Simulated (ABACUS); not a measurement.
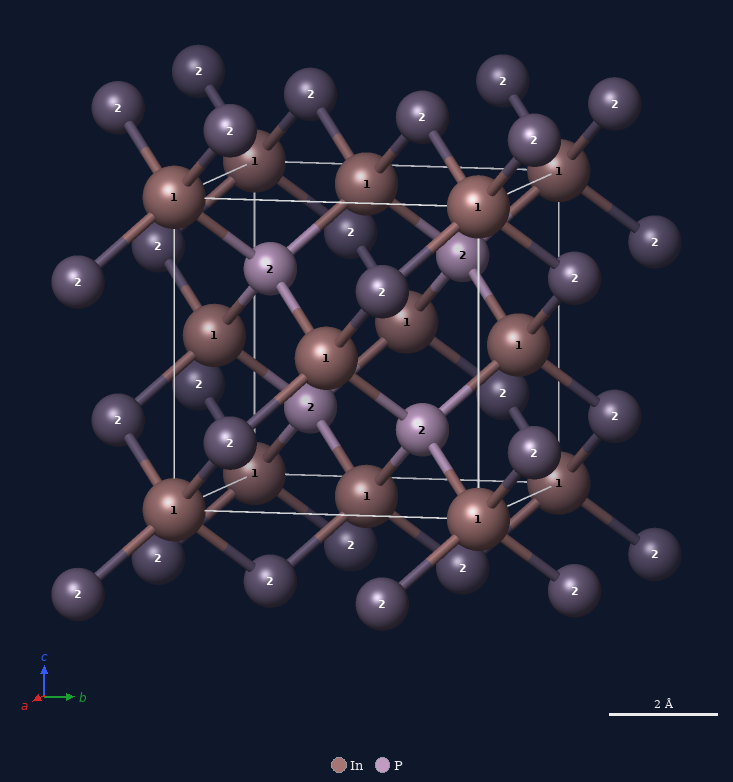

The structure (ball-and-stick view of the cell 4 times as large as that of the calculation, set on its symmetry axes, seen slightly off an axis; neighbours outside the cell are drawn fainter; atoms are numbered from 1 in the order of the input). An atom can appear more than once, as a periodic image. Near neighbours in the periodic cell (some may lie outside the picture): In has 4 P at 2.54 Å; P has 4 In at 2.54 Å.

**Band-structure run of InP (part 1 of 2)**

The run: band-structure run of InP (F-43m, 2 atoms in the cell). Method and program: Kohn-Sham DFT of a periodic cell, PBE, spin-orbit coupling, PseudoDojo NC FR 0.4 PBE standard, no spin polarisation (ABACUS 3.10.1).

The structure derives from an entry of the Crystallography Open Database. It belongs to a series of runs on one base structure; here: bands on the converged density.

## Input file
```
INPUT_PARAMETERS
suffix              InP
calculation         nscf
basis_type          lcao
pseudo_dir          ./
orbital_dir         ./
symmetry            -1
dft_functional      pbe
ecutwfc             100.0
pseudo_rcut         7
nspin               4
nbands              38
ks_solver           genelpa
smearing_method     fd
smearing_sigma      0.00367493
scf_thr             1e-07
scf_nmax            100
mixing_type         broyden
mixing_beta         0.4
noncolin            0
lspinorb            1
init_chg            file
out_band            1
```

## File STRU
```
ATOMIC_SPECIES
In 114.8180 In.upf
P 30.9738 P.upf

NUMERICAL_ORBITAL
In_confined-atom_8au_2s2p2d.orb
P_confined-atom_7au_2s2p1d.orb

LATTICE_CONSTANT
7.8316918400

LATTICE_VECTORS
0.0000000000 0.7071067812 0.7071067812
0.7071067812 0.0000000000 0.7071067812
0.7071067812 0.7071067812 0.0000000000

ATOMIC_POSITIONS
Cartesian

In
0.0
1
0.0000000000 0.0000000000 0.0000000000 1 1 1

P
0.0
1
1.0606601718 1.0606601718 1.0606601718 1 1 1
```

## File KPT
```
K_POINTS
12
Line
0.00000000 0.00000000 0.00000000 10 // G
0.50000000 0.00000000 0.50000000 10 // X
0.50000000 0.25000000 0.75000000 10 // W
0.37500000 0.37500000 0.75000000 10 // K
0.00000000 0.00000000 0.00000000 10 // G
0.50000000 0.50000000 0.50000000 10 // L
0.62500000 0.25000000 0.62500000 10 // U
0.50000000 0.25000000 0.75000000 10 // W
0.50000000 0.50000000 0.50000000 10 // L
0.37500000 0.37500000 0.75000000 1 // K
0.62500000 0.25000000 0.62500000 10 // U
0.50000000 0.00000000 0.50000000 1 // X
```

Command:
```bash
OMP_NUM_THREADS=1 mpirun -np 4 abacus > log
```

## Output
```
ABACUS v3.10.1

               Atomic-orbital Based Ab-initio Computation at UStc

 ------------------------------------------------------------------------------------

 READING GENERAL INFORMATION
                           global_out_dir = OUT.InP/
                           global_in_card = INPUT
                               pseudo_dir = ./
                              orbital_dir = ./
                                    DSIZE = 4
                                    GSIZE = 1

 READING UNITCELL INFORMATION
                                    ntype = 2
                  lattice constant (Bohr) = 7.83169
              lattice constant (Angstrom) = 4.14435

 READING ATOM TYPE 1
                               atom label = In
                      L=0, number of zeta = 2
                      L=1, number of zeta = 2
                      L=2, number of zeta = 2
             number of atom for this type = 1
               magnetization of element 1 = [ 0, 0, 0 ]

 READING ATOM TYPE 2
                               atom label = P
                      L=0, number of zeta = 2
                      L=1, number of zeta = 2
                      L=2, number of zeta = 1
             number of atom for this type = 1
               magnetization of element 2 = [ 0, 0, 0 ]

                        TOTAL ATOM NUMBER = 2
CARTESIAN COORDINATES ( UNIT =       7.831691840000 Bohr ).
    atom                   x                   y                   z     mag                  vx                  vy                  vz
tauc_In1            0.0000000000        0.0000000000        0.0000000000  0.0000        0.0000000000        0.0000000000        0.0000000000
tauc_P1            1.0606601718        1.0606601718        1.0606601718  0.0000        0.0000000000        0.0000000000        0.0000000000

                          Volume (Bohr^3) = 339.666
                             Volume (A^3) = 50.3332

 Lattice vectors: (Cartesian coordinate: in unit of a_0)
                   +0           +0.707107           +0.707107
            +0.707107                  +0           +0.707107
            +0.707107           +0.707107                  +0
 Reciprocal vectors: (Cartesian coordinate: in unit of 2 pi/a_0)
            -0.707107           +0.707107           +0.707107
            +0.707107           -0.707107           +0.707107
            +0.707107           +0.707107           -0.707107
 The esolver type has been set to : ksdft_lcao

                PAO radial cut off (Bohr) = 7

 Read in pseudopotential file is In.upf
                     pseudopotential type = NC
          exchange-correlation functional = PBE
                 nonlocal core correction = 1
                        valence electrons = 13
                                     lmax = 2
                           number of zeta = 5
                     number of projectors = 10
                           L of projector = 0
                           L of projector = 0
                           L of projector = 1
                           L of projector = 1
                           L of projector = 1
                           L of projector = 1
                           L of projector = 2
                           L of projector = 2
                           L of projector = 2
                           L of projector = 2
                PAO radial cut off (Bohr) = 7

 Read in pseudopotential file is P.upf
                     pseudopotential type = NC
          exchange-correlation functional = PBE
                 nonlocal core correction = 1
                        valence electrons = 5
                                     lmax = 2
                           number of zeta = 3
                     number of projectors = 10
                           L of projector = 0
                           L of projector = 0
                           L of projector = 1
                           L of projector = 1
                           L of projector = 1
                           L of projector = 1
                           L of projector = 2
                           L of projector = 2
                           L of projector = 2
                           L of projector = 2
     initial pseudo atomic orbital number = 26

 SETUP THE ELECTRONS NUMBER
            electron number of element In = 13
      total electron number of element In = 13
             electron number of element P = 5
       total electron number of element P = 5
            AUTOSET number of electrons:  = 18
                           occupied bands = 18
                                   NLOCAL = 62
                                   NBANDS = 38
                                   NBANDS = 38
                                   NLOCAL = 62

%%%%%%%%%%%%%%%%%%%%%%%%%%%%%%%%%%%%%%%%%%%%%%%%%%%%%%%%%%%%%%%%%%%%%%%%%%%%%%%%%%%%%%%%%%%%%%%%%%%%%%%%%%
 Warning: the number of valence electrons in pseudopotential > 3 for In: [Kr] 4d10 5s2 5p1
 Pseudopotentials with additional electrons can yield (more) accurate outcomes, but may be less efficient.
 If you're confident that your chosen pseudopotential is appropriate, you can safely ignore this warning.
%%%%%%%%%%%%%%%%%%%%%%%%%%%%%%%%%%%%%%%%%%%%%%%%%%%%%%%%%%%%%%%%%%%%%%%%%%%%%%%%%%%%%%%%%%%%%%%%%%%%%%%%%%

 SETUP THE PLANE WAVE BASIS
 energy cutoff for charge/potential (unit:Ry) = 400
            fft grid for charge/potential = [ 50, 50, 50 ]
                        fft grid division = [ 5, 5, 5 ]
        big fft grid for charge/potential = [ 10, 10, 10 ]
                                     nbxx = 300
                                     nrxx = 37500

 SETUP PLANE WAVES FOR CHARGE/POTENTIAL
                    number of plane waves = 45767
                         number of sticks = 1675

 PARALLEL PW FOR CHARGE/POTENTIAL
     PROC   COLUMNS(POT)             PW
        1            419          11441
        2            419          11443
        3            419          11443
        4            418          11440
 --------------- sum -------------------
        4           1675          45767
                            number of |g| = 416
                                  max |g| = 620
                                  min |g| = 0

----------- Double Check Mixing Parameters Begin ------------
mixing_type: broyden
mixing_beta: 0.4
mixing_gg0: 1
mixing_gg0_min: 0.1
mixing_beta_mag: 1.6
mixing_gg0_mag: 0
mixing_ndim: 8
----------- Double Check Mixing Parameters End ------------

 SETUP K-POINTS
                                    nspin = 4
                                   nkstot = 102
K-POINTS DIRECT COORDINATES
 KPOINTS    DIRECT_X    DIRECT_Y    DIRECT_Z  WEIGHT
       1  0.00000000  0.00000000  0.00000000  1.0000
       2  0.05000000  0.00000000  0.05000000  1.0000
       3  0.10000000  0.00000000  0.10000000  1.0000
       4  0.15000000  0.00000000  0.15000000  1.0000
       5  0.20000000  0.00000000  0.20000000  1.0000
       6  0.25000000  0.00000000  0.25000000  1.0000
       7  0.30000000  0.00000000  0.30000000  1.0000
       8  0.35000000  0.00000000  0.35000000  1.0000
       9  0.40000000  0.00000000  0.40000000  1.0000
      10  0.45000000  0.00000000  0.45000000  1.0000
      11  0.50000000  0.00000000  0.50000000  1.0000
      12  0.50000000  0.02500000  0.52500000  1.0000
      13  0.50000000  0.05000000  0.55000000  1.0000
      14  0.50000000  0.07500000  0.57500000  1.0000
      15  0.50000000  0.10000000  0.60000000  1.0000
      16  0.50000000  0.12500000  0.62500000  1.0000
      17  0.50000000  0.15000000  0.65000000  1.0000
      18  0.50000000  0.17500000  0.67500000  1.0000
      19  0.50000000  0.20000000  0.70000000  1.0000
      20  0.50000000  0.22500000  0.72500000  1.0000
      21  0.50000000  0.25000000  0.75000000  1.0000
      22  0.48750000  0.26250000  0.75000000  1.0000
      23  0.47500000  0.27500000  0.75000000  1.0000
      24  0.46250000  0.28750000  0.75000000  1.0000
      25  0.45000000  0.30000000  0.75000000  1.0000
      26  0.43750000  0.31250000  0.75000000  1.0000
      27  0.42500000  0.32500000  0.75000000  1.0000
      28  0.41250000  0.33750000  0.75000000  1.0000
      29  0.40000000  0.35000000  0.75000000  1.0000
      30  0.38750000  0.36250000  0.75000000  1.0000
[... 72 further k points ...]

           k-point number in this process = 102
       minimum distributed K point number = 102

[... K-POINTS CARTESIAN COORDINATES: 102 rows ...]

[... K-POINTS DIRECT COORDINATES: 102 rows ...]

 SETUP PLANE WAVES FOR WAVE FUNCTIONS
     energy cutoff for wavefunc (unit:Ry) = 100
              fft grid for wave functions = [ 50, 50, 50 ]
                    number of plane waves = 6855
                         number of sticks = 475

 PARALLEL PW FOR WAVE FUNCTIONS
     PROC   COLUMNS(POT)             PW
        1            119           1715
        2            118           1712
        3            119           1714
        4            119           1714
 --------------- sum -------------------
        4            475           6855

 SET NONLOCAL PSEUDOPOTENTIAL PROJECTORS
 SET NONLOCAL PSEUDOPOTENTIAL PROJECTORS
 max number of nonlocal projetors among all species is 10

 -------------------------------------------
 NONSELF-CONSISTENT
 -------------------------------------------

 SETUP SEARCHING RADIUS FOR PROGRAM TO SEARCH ADJACENT ATOMS
                  longest orb rcut (Bohr) = 8
   longest nonlocal projector rcut (Bohr) = 2.42
                     search radius (Bohr) = 20.8
              searching radius is (Bohr)) = 20.8
         searching radius unit is (Bohr)) = 7.83
                         PeriodicBoundary = 1
                        Radius(unit:lat0) = 2.66
                                   glayer = [ 5, 5, 5 ]
                             glayer_minus = [ 4, 4, 4 ]

Find the coordinate range of the input atom(unit:lat0).
                                  min_tau = [ -5.66, -5.66, -5.66 ]
                                  max_tau = [ 6.72, 6.72, 6.72 ]
                                BoxNumber = [ 9, 9, 9 ]
```
